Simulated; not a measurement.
**Run report: SnGeO2, geometry relaxation (part 1 of 2)**

System: SnGeO2 (P4mm, 4 atoms in the cell).
Method: DFT PBE, scalar-relativistic, plane waves, PAW, no spin polarisation.

The structure was made by a generator, so it may or may not be a known phase.

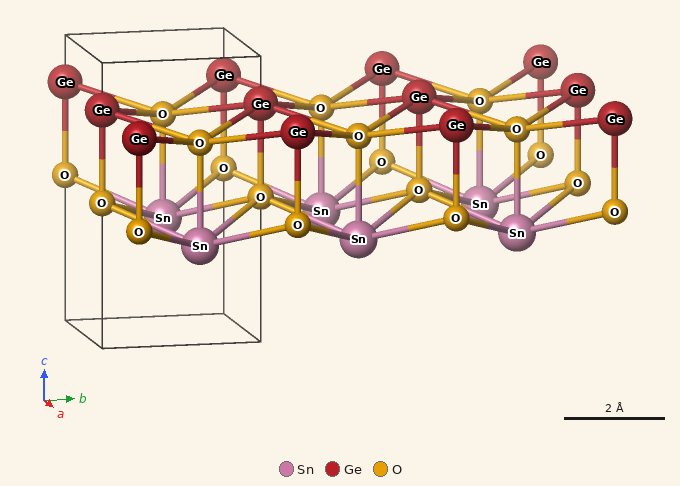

The starting structure (ball-and-stick view of the cell of the calculation, repeated 2 × 3 × 1, seen slightly off an axis). Near neighbours in the crystal (not all of them lie inside the picture): Sn has 5 O at 2.11 to 2.41 Å; Ge has 5 O at 1.90 to 2.36 Å; O has 1 Ge at 1.90 Å and 4 Sn at 2.41 Å; O has 4 Ge at 2.36 Å and 1 Sn at 2.11 Å.

Input file:
```yaml
crystal:
  lattice:
    - [3.2770994108, 0.0, 0.0]
    - [0.0, 3.2770994108, 0.0]
    - [0.0, 0.0, 5.8416166312]
  atoms:
    - { symbol: Sn, position: [0.5, 0.5, 0.3972286296] }
    - { symbol: Ge, position: [0.0, 0.0, 0.834749885] }
    - { symbol: O, position: [0.0, 0.0, 0.5090585839] }
    - { symbol: O, position: [0.5, 0.5, 0.7589629016] }
basis:
  ecutwfc: 420
kpoints:
  mp_grid: { grid: [8, 8, 6] }
hamiltonian:
  xc: pbe
scf:
  occupations: { method: gaussian, width: 0.02 }
output:
  forces: true
  stress: true
  eigenvalues: true
  write_density: true
  write_potential: true
  elf: true
  volumetric_format: npy
relax:
  adjacent_minimum: "off"
  f_tol: 0.01
  max_steps: 30
  cell: { stress_tol: 0.1, fix: [volume] }
```

Machine: 1 thread of Intel Xeon @ 2.70GHz, 189 GiB of memory available, shared host.

Run as:
```bash
dft run input.yaml --threads 1 --pin off --max-ram 2560MiB --backend cpu --events-out ev --progress --plain --runs-dir out
```

What the program printed:
```
Engine: dft, x86_64-unknown-linux-gnu
Pseudopotentials: kind: paw
Pseudopotential: Sn, paw, valence charge 14, recommended cutoff 420 eV (normal), Sn.paw
Pseudopotential: Ge, paw, valence charge 14, recommended cutoff 420 eV (normal), Ge.paw
Pseudopotential: O, paw, valence charge 6, recommended cutoff 420 eV (normal), O.paw
Functional definition: PBE
  parameter kappa = 0.804
  parameter beta = 0.06672455060314922
  exchange = pbe_x(kappa = kappa, mu = beta*pi^2/3)
  correlation = pbe_c(beta = beta)
Crystal: 4 atoms, lattice volume = 62.735 Å³
Basis set: ecut = 420 eV, 1219 PW (Γ), exchange–correlation on 48×48×80 points (8 copies of the dense FFT grid, shifted against one another)
Bands: 24, of which v1, the nominal top of the filled ones, is band 20 counted from 1 (19 counted from 0)
Symmetry: 8 space group operations
Space group: P4mm (ITA 99), of the structure as read, at distance tolerance 4.0e-5 Å
k-points: 60 of 384 (time reversal used)
Non-local potential: Sn, projectors of the file, l = 0: 2, l = 1: 2, l = 2: 2, l = 3: 2
Non-local potential: Ge, projectors of the file, l = 0: 2, l = 1: 2, l = 2: 3, l = 3: 1
Non-local potential: O, projectors of the file, l = 0: 2, l = 1: 2, l = 2: 1
PAW form: soft (Blöchl's): semilocal exchange-correlation on the pseudo side does not see the compensation charge
PAW one-centre angular grid: Sn, 590 points (default); XC on 64 Gauss nodes
PAW one-centre angular grid: Ge, 590 points (default); XC on 64 Gauss nodes
PAW one-centre angular grid: O, 110 points (default); XC on 64 Gauss nodes
Initial density: superposition of atomic densities (neutral atoms: chi_scale 0, normalization atom), corrected by the library's trained network
Initial wavefunctions: pseudopotential atomic-orbital guess
Functional: x = pbe(κ = 0.804, μ = 0.2195149727645171), c = pbe(β = 0.06672455060314922)
SCF iter   1: F=—  HF=-11453.116657 eV  |F-HF|=—  |Δ(HF+E_count)|=         —  Δρ=3.27e-3  dr2=5.97e-3  ethr=1.77e-3  ⟨swp⟩=6.1  Hψ=6515  notcnv=0
preconditioner: auto → none  [insulator: Δε(μ)=1.529 eV  Ē_g=19.071 eV  σ=0.020 eV  W_gap=1.00  n_scr=16 (ndim 8)  ℏωp=29.7 eV  f_vac=0.009  D(μ)=0.00/eV (n_scr^D=0)  ε∞_Penn≈3.4]
SCF iter   2: F=—  HF=-11453.115199 eV  |F-HF|=—  |Δ(HF+E_count)|=   1.46e-3  Δρ=1.02e-3  dr2=3.50e-4  ethr=1.49e-5  ⟨swp⟩=2.3  Hψ=2992  notcnv=0
SCF iter   3: F=—  HF=-11453.115377 eV  |F-HF|=—  |Δ(HF+E_count)|=   1.78e-4  Δρ=4.50e-4  dr2=6.47e-5  ethr=8.74e-7  ⟨swp⟩=2.0  Hψ=2345  notcnv=0
SCF iter   4: F=—  HF=-11453.115376 eV  |F-HF|=—  |Δ(HF+E_count)|=   7.84e-7  Δρ=1.13e-4  dr2=4.97e-6  ethr=1.62e-7  ⟨swp⟩=2.0  Hψ=1920  notcnv=0
SCF iter   5: F=—  HF=-11453.115380 eV  |F-HF|=—  |Δ(HF+E_count)|=   4.34e-6  Δρ=3.54e-5  dr2=6.81e-7  ethr=1.24e-8  ⟨swp⟩=2.0  Hψ=2524  notcnv=0
SCF iter   6: F=-11453.115381 eV  HF=-11453.115381 eV  |F-HF|=8.38e-9  |Δ(HF+E_count)|=   3.06e-7  Δρ=8.37e-6  dr2=1.84e-8  ethr=2.50e-10  ⟨swp⟩=10.5  Hψ=10918  notcnv=0
SCF 1 converged in 6 iterations: F = -11453.115381 eV  dr2 = 1.84e-8
  greatest PAW one-centre occupation: 0.999 electrons in one spin orbital (limit 2), on the Ge atom at site 1 (counted from 0), in its partial waves of l = 2
relax step   1: F+E_penalty+E_count = -11453.11538066 eV  Δ(F+E_penalty+E_count) = +0.000e0 eV  max|allowed force component| = 5.054e-1 eV/Å  Δτ_max = 0.0000 Å  P = +4.512 GPa  Ω = 62.735 Å³  fix = [volume]  reactions: volume +4.512 GPa  (6 SCF iters, dr2 threshold 1.00e-7 eV, accepted)
Basis set: ecut = 420 eV, 1251 PW (Γ), exchange–correlation on 48×48×80 points (8 copies of the dense FFT grid, shifted against one another)
Initial density: handed on by an earlier stage of this run
Initial wavefunctions: those handed on with the density
iter 1 solved again at ethr=3.52e-5 eV; its pass at ethr=3.10e-3 eV (dr2=1.41e-2 eV) is discarded
SCF iter   1: F=—  HF=-11453.123943 eV  |F-HF|=—  |Δ(HF+E_count)|=         —  Δρ=5.69e-3  dr2=1.36e-2  ethr=3.52e-5  ⟨swp⟩=1.5  Hψ=7755  notcnv=0
preconditioner: auto → none  [insulator: Δε(μ)=1.397 eV  Ē_g=18.860 eV  σ=0.020 eV  W_gap=1.00  n_scr=16 (ndim 8)  ℏωp=29.7 eV  f_vac=0.000  D(μ)=0.00/eV (n_scr^D=0)  ε∞_Penn≈3.5]
SCF iter   2: F=—  HF=-11453.121133 eV  |F-HF|=—  |Δ(HF+E_count)|=   2.81e-3  Δρ=2.37e-3  dr2=1.65e-3  ethr=3.39e-5  ⟨swp⟩=2.2  Hψ=2585  notcnv=0
SCF iter   3: F=—  HF=-11453.121019 eV  |F-HF|=—  |Δ(HF+E_count)|=   1.14e-4  Δρ=1.10e-3  dr2=3.63e-4  ethr=4.13e-6  ⟨swp⟩=2.5  Hψ=2628  notcnv=0
SCF iter   4: F=—  HF=-11453.121019 eV  |F-HF|=—  |Δ(HF+E_count)|=   5.93e-7  Δρ=1.80e-4  dr2=6.56e-6  ethr=9.07e-7  ⟨swp⟩=2.3  Hψ=2299  notcnv=0
SCF iter   5: F=—  HF=-11453.121022 eV  |F-HF|=—  |Δ(HF+E_count)|=   3.06e-6  Δρ=3.96e-5  dr2=5.47e-7  ethr=1.64e-8  ⟨swp⟩=3.0  Hψ=2640  notcnv=0
SCF iter   6: F=-11453.121022 eV  HF=-11453.121022 eV  |F-HF|=3.03e-8  |Δ(HF+E_count)|=   7.42e-8  Δρ=7.61e-6  dr2=1.56e-8  ethr=1.00e-9  ⟨swp⟩=10.1  Hψ=10596  notcnv=0
SCF 2 converged in 6 iterations: F = -11453.121022 eV  dr2 = 1.56e-8
relax step   2: F+E_penalty+E_count = -11453.12102234 eV  Δ(F+E_penalty+E_count) = -5.642e-3 eV  max|allowed force component| = 3.155e-1 eV/Å  Δτ_max = 0.0553 Å  P = +1.173 GPa  Ω = 62.735 Å³  fix = [volume]  reactions: volume +1.173 GPa  (6 SCF iters, dr2 threshold 4.00e-7 eV, accepted)
iter 1 solved again at ethr=6.32e-6 eV; its pass at ethr=3.10e-3 eV (dr2=2.53e-3 eV) is discarded
SCF iter   1: F=—  HF=-11453.131497 eV  |F-HF|=—  |Δ(HF+E_count)|=         —  Δρ=2.61e-3  dr2=2.62e-3  ethr=6.32e-6  ⟨swp⟩=2.0  Hψ=6981  notcnv=0
preconditioner: auto → none  [insulator: Δε(μ)=1.461 eV  Ē_g=18.986 eV  σ=0.020 eV  W_gap=1.00  n_scr=16 (ndim 8)  ℏωp=29.7 eV  f_vac=0.001  D(μ)=0.00/eV (n_scr^D=0)  ε∞_Penn≈3.4]
SCF iter   2: F=—  HF=-11453.130954 eV  |F-HF|=—  |Δ(HF+E_count)|=   5.43e-4  Δρ=1.12e-3  dr2=3.47e-4  ethr=6.32e-6  ⟨swp⟩=2.0  Hψ=2580  notcnv=0
SCF iter   3: F=—  HF=-11453.130886 eV  |F-HF|=—  |Δ(HF+E_count)|=   6.86e-5  Δρ=5.55e-4  dr2=7.35e-5  ethr=8.67e-7  ⟨swp⟩=2.0  Hψ=2249  notcnv=0
SCF iter   4: F=—  HF=-11453.130883 eV  |F-HF|=—  |Δ(HF+E_count)|=   2.94e-6  Δρ=7.50e-5  dr2=9.23e-7  ethr=1.84e-7  ⟨swp⟩=3.0  Hψ=2526  notcnv=0
iter 5 did not close the SCF: its close was put off for the readings that it lacked (scf_convergence_deferred on its scf_iter line)
SCF iter   5: F=-11453.130883 eV  HF=-11453.130883 eV  |F-HF|=1.72e-8  |Δ(HF+E_count)|=   3.22e-7  Δρ=1.44e-5  dr2=6.18e-8  ethr=2.31e-9  ⟨swp⟩=2.2  Hψ=2487  notcnv=0
SCF iter   6: F=-11453.130883 eV  HF=-11453.130883 eV  |F-HF|=2.60e-9  |Δ(HF+E_count)|=   3.01e-9  Δρ=2.40e-6  dr2=1.87e-9  ethr=1.55e-10  ⟨swp⟩=6.4  Hψ=8839  notcnv=0
SCF 3 converged in 6 iterations: F = -11453.130883 eV  dr2 = 1.87e-9
relax step   3: F+E_penalty+E_count = -11453.13088317 eV  Δ(F+E_penalty+E_count) = -9.861e-3 eV  max|allowed force component| = 1.301e-1 eV/Å  Δτ_max = 0.0192 Å  P = +2.187 GPa  Ω = 62.735 Å³  energy of the carried Pulay correction = -8.239e-17 eV  fix = [volume]  reactions: volume +2.187 GPa  (6 SCF iters, dr2 threshold 4.00e-7 eV, accepted)
iter 1 solved again at ethr=5.96e-7 eV; its pass at ethr=3.10e-3 eV (dr2=2.38e-4 eV) is discarded
SCF iter   1: F=—  HF=-11453.131768 eV  |F-HF|=—  |Δ(HF+E_count)|=         —  Δρ=8.28e-4  dr2=2.52e-4  ethr=5.96e-7  ⟨swp⟩=2.0  Hψ=7377  notcnv=0
preconditioner: auto → none  [insulator: Δε(μ)=1.450 eV  Ē_g=18.964 eV  σ=0.020 eV  W_gap=1.00  n_scr=16 (ndim 8)  ℏωp=29.7 eV  f_vac=0.001  D(μ)=0.00/eV (n_scr^D=0)  ε∞_Penn≈3.4]
SCF iter   2: F=—  HF=-11453.131681 eV  |F-HF|=—  |Δ(HF+E_count)|=   8.71e-5  Δρ=3.13e-4  dr2=2.11e-5  ethr=5.96e-7  ⟨swp⟩=2.0  Hψ=1961  notcnv=0
SCF iter   3: F=—  HF=-11453.131682 eV  |F-HF|=—  |Δ(HF+E_count)|=   1.19e-6  Δρ=1.19e-4  dr2=3.15e-6  ethr=5.26e-8  ⟨swp⟩=2.1  Hψ=2226  notcnv=0
iter 4 did not close the SCF: its close was put off for the readings that it lacked (scf_convergence_deferred on its scf_iter line)
SCF iter   4: F=-11453.131683 eV  HF=-11453.131683 eV  |F-HF|=2.35e-7  |Δ(HF+E_count)|=   5.87e-7  Δρ=2.38e-5  dr2=3.97e-7  ethr=7.88e-9  ⟨swp⟩=2.0  Hψ=2340  notcnv=0
iter 5 did not close the SCF: its close was put off for the readings that it lacked (scf_convergence_deferred on its scf_iter line)
SCF iter   5: F=-11453.131683 eV  HF=-11453.131683 eV  |F-HF|=5.82e-9  |Δ(HF+E_count)|=   3.33e-8  Δρ=8.13e-6  dr2=1.58e-8  ethr=9.93e-10  ⟨swp⟩=2.0  Hψ=2326  notcnv=0
SCF iter   6: F=-11453.131683 eV  HF=-11453.131683 eV  |F-HF|=5.09e-11  |Δ(HF+E_count)|=   9.55e-9  Δρ=1.92e-6  dr2=8.72e-10  ethr=3.94e-11  ⟨swp⟩=5.9  Hψ=8459  notcnv=0
SCF 4 converged in 6 iterations: F = -11453.131683 eV  dr2 = 8.72e-10
relax step   4: F+E_penalty+E_count = -11453.13168295 eV  Δ(F+E_penalty+E_count) = -7.998e-4 eV  max|allowed force component| = 3.562e-2 eV/Å  Δτ_max = 0.0088 Å  P = +1.959 GPa  Ω = 62.735 Å³  energy of the carried Pulay correction = -2.746e-17 eV  fix = [volume]  reactions: volume +1.959 GPa  (6 SCF iters, dr2 threshold 4.00e-7 eV, accepted)
iter 1 solved again at ethr=7.71e-8 eV; its pass at ethr=3.10e-3 eV (dr2=3.08e-5 eV) is discarded
SCF iter   1: F=—  HF=-11453.131787 eV  |F-HF|=—  |Δ(HF+E_count)|=         —  Δρ=1.90e-4  dr2=3.38e-5  ethr=7.71e-8  ⟨swp⟩=2.0  Hψ=7389  notcnv=0
preconditioner: auto → none  [insulator: Δε(μ)=1.453 eV  Ē_g=18.962 eV  σ=0.020 eV  W_gap=1.00  n_scr=16 (ndim 8)  ℏωp=29.7 eV  f_vac=0.001  D(μ)=0.00/eV (n_scr^D=0)  ε∞_Penn≈3.4]
SCF iter   2: F=—  HF=-11453.131743 eV  |F-HF|=—  |Δ(HF+E_count)|=   4.38e-5  Δρ=7.86e-5  dr2=2.23e-6  ethr=7.71e-8  ⟨swp⟩=2.0  Hψ=1929  notcnv=0
SCF iter   3: F=—  HF=-11453.131743 eV  |F-HF|=—  |Δ(HF+E_count)|=   1.15e-8  Δρ=3.30e-5  dr2=3.02e-7  ethr=5.57e-9  ⟨swp⟩=2.2  Hψ=2587  notcnv=0
iter 4 did not close the SCF: its close was put off for the readings that it lacked (scf_convergence_deferred on its scf_iter line)
SCF iter   4: F=-11453.131744 eV  HF=-11453.131744 eV  |F-HF|=2.02e-8  |Δ(HF+E_count)|=   1.26e-7  Δρ=8.54e-6  dr2=4.11e-8  ethr=7.56e-10  ⟨swp⟩=2.0  Hψ=2521  notcnv=0
iter 5 did not close the SCF: its close was put off for the readings that it lacked (scf_convergence_deferred on its scf_iter line)
SCF iter   5: F=-11453.131744 eV  HF=-11453.131744 eV  |F-HF|=1.12e-9  |Δ(HF+E_count)|=  4.20e-10  Δρ=2.39e-6  dr2=3.65e-9  ethr=1.03e-10  ⟨swp⟩=2.0  Hψ=2612  notcnv=0
SCF iter   6: F=-11453.131744 eV  HF=-11453.131744 eV  |F-HF|=1.82e-11  |Δ(HF+E_count)|=  4.53e-10  Δρ=5.73e-7  dr2=9.34e-11  ethr=9.13e-12  ⟨swp⟩=5.6  Hψ=8030  notcnv=0
SCF 5 converged in 6 iterations: F = -11453.131744 eV  dr2 = 9.34e-11
relax step   5: F+E_penalty+E_count = -11453.13174361 eV  Δ(F+E_penalty+E_count) = -6.065e-5 eV  max|allowed force component| = 1.303e-2 eV/Å  Δτ_max = 0.0021 Å  P = +1.948 GPa  Ω = 62.735 Å³  energy of the carried Pulay correction = +5.492e-17 eV  fix = [volume]  reactions: volume +1.948 GPa  (6 SCF iters, accepted)
iter 1 solved again at ethr=7.40e-9 eV; its pass at ethr=3.10e-3 eV (dr2=2.96e-6 eV) is discarded
SCF iter   1: F=—  HF=-11453.131789 eV  |F-HF|=—  |Δ(HF+E_count)|=         —  Δρ=6.99e-5  dr2=2.99e-6  ethr=7.40e-9  ⟨swp⟩=2.2  Hψ=7050  notcnv=0
preconditioner: auto → none  [insulator: Δε(μ)=1.453 eV  Ē_g=18.963 eV  σ=0.020 eV  W_gap=1.00  n_scr=16 (ndim 8)  ℏωp=29.7 eV  f_vac=0.001  D(μ)=0.00/eV (n_scr^D=0)  ε∞_Penn≈3.4]
SCF iter   2: F=—  HF=-11453.131754 eV  |F-HF|=—  |Δ(HF+E_count)|=   3.49e-5  Δρ=2.67e-5  dr2=2.43e-7  ethr=7.40e-9  ⟨swp⟩=2.0  Hψ=2151  notcnv=0
SCF iter   3: F=—  HF=-11453.131754 eV  |F-HF|=—  |Δ(HF+E_count)|=   7.93e-9  Δρ=8.05e-6  dr2=2.14e-8  ethr=6.09e-10  ⟨swp⟩=2.6  Hψ=2323  notcnv=0
iter 4 did not close the SCF: its close was put off for the readings that it lacked (scf_convergence_deferred on its scf_iter line)
SCF iter   4: F=-11453.131754 eV  HF=-11453.131754 eV  |F-HF|=6.93e-10  |Δ(HF+E_count)|=   4.19e-9  Δρ=2.54e-6  dr2=2.83e-9  ethr=5.34e-11  ⟨swp⟩=3.0  Hψ=2727  notcnv=0
iter 5 did not close the SCF: its close was put off for the readings that it lacked (scf_convergence_deferred on its scf_iter line)
SCF iter   5: F=-11453.131754 eV  HF=-11453.131754 eV  |F-HF|=1.07e-10  |Δ(HF+E_count)|=  4.93e-10  Δρ=7.04e-7  dr2=3.09e-10  ethr=7.08e-12  ⟨swp⟩=2.0  Hψ=2341  notcnv=0
SCF iter   6: F=-11453.131754 eV  HF=-11453.131754 eV  |F-HF|=1.82e-12  |Δ(HF+E_count)|=  2.55e-11  Δρ=1.71e-7  dr2=8.18e-12  ethr=1.00e-12  ⟨swp⟩=5.0  Hψ=7380  notcnv=0
SCF 6 converged in 6 iterations: F = -11453.131754 eV  dr2 = 8.18e-12
relax step   6: F+E_penalty+E_count = -11453.13175395 eV  Δ(F+E_penalty+E_count) = -1.035e-5 eV  max|allowed force component| = 3.868e-4 eV/Å  Δτ_max = 0.0009 Å  P = +1.974 GPa  Ω = 62.735 Å³  energy of the carried Pulay correction = +1.098e-16 eV  fix = [volume]  reactions: volume +1.974 GPa  (6 SCF iters, accepted)
Initial wavefunctions: pseudopotential atomic-orbital guess (no wavefunctions were taken with the density)
iter 1 solved again at ethr=1.12e-7 eV; its pass at ethr=3.10e-3 eV (dr2=4.50e-5 eV) is discarded
SCF iter   1: F=—  HF=-11453.131044 eV  |F-HF|=—  |Δ(HF+E_count)|=         —  Δρ=3.48e-4  dr2=2.01e-6  ethr=1.12e-7  ⟨swp⟩=3.4  Hψ=9949  notcnv=0
SCF iter   2: F=—  HF=-11453.131678 eV  |F-HF|=—  |Δ(HF+E_count)|=   6.33e-4  Δρ=1.74e-4  dr2=4.98e-7  ethr=5.03e-9  ⟨swp⟩=2.0  Hψ=2189  notcnv=0
SCF iter   3: F=—  HF=-11453.131891 eV  |F-HF|=—  |Δ(HF+E_count)|=   2.13e-4  Δρ=1.42e-5  dr2=1.13e-7  ethr=1.24e-9  ⟨swp⟩=2.0  Hψ=1961  notcnv=0
SCF iter   4: F=—  HF=-11453.131892 eV  |F-HF|=—  |Δ(HF+E_count)|=   9.24e-7  Δρ=2.72e-6  dr2=1.36e-9  ethr=2.82e-10  ⟨swp⟩=2.0  Hψ=2292  notcnv=0
iter 5 did not close the SCF: its close was put off for the readings that it lacked (scf_convergence_deferred on its scf_iter line)
SCF iter   5: F=-11453.131892 eV  HF=-11453.131892 eV  |F-HF|=8.51e-10  |Δ(HF+E_count)|=   3.11e-8  Δρ=6.93e-7  dr2=1.16e-10  ethr=3.41e-12  ⟨swp⟩=2.0  Hψ=2340  notcnv=0
SCF iter   6: F=-11453.131892 eV  HF=-11453.131892 eV  |F-HF|=3.64e-11  |Δ(HF+E_count)|=  8.55e-10  Δρ=1.60e-7  dr2=7.40e-12  ethr=1.00e-12  ⟨swp⟩=5.4  Hψ=7128  notcnv=0
SCF 7 converged in 6 iterations: F = -11453.131892 eV  dr2 = 7.40e-12
relax step   7: F+E_penalty+E_count = -11453.13189172 eV  Δ(F+E_penalty+E_count) = -1.378e-4 eV  max|allowed force component| = 6.758e-4 eV/Å  Δτ_max = 0.0000 Å  P = +1.971 GPa  Ω = 62.735 Å³  fix = [volume]  reactions: volume +1.971 GPa  stress off target by 5.15e-2 GPa on what of the cell is left free  SCF on the basis re-selected at this cell (its energy is not comparable with the rows above)  (6 SCF iters)
```

The PBE fixed-volume relaxation behind this (4 atoms in its input) took 55 s of wall time on one thread of Intel Xeon at 2.7 GHz. The machine was shared with other jobs. The program was a development build.
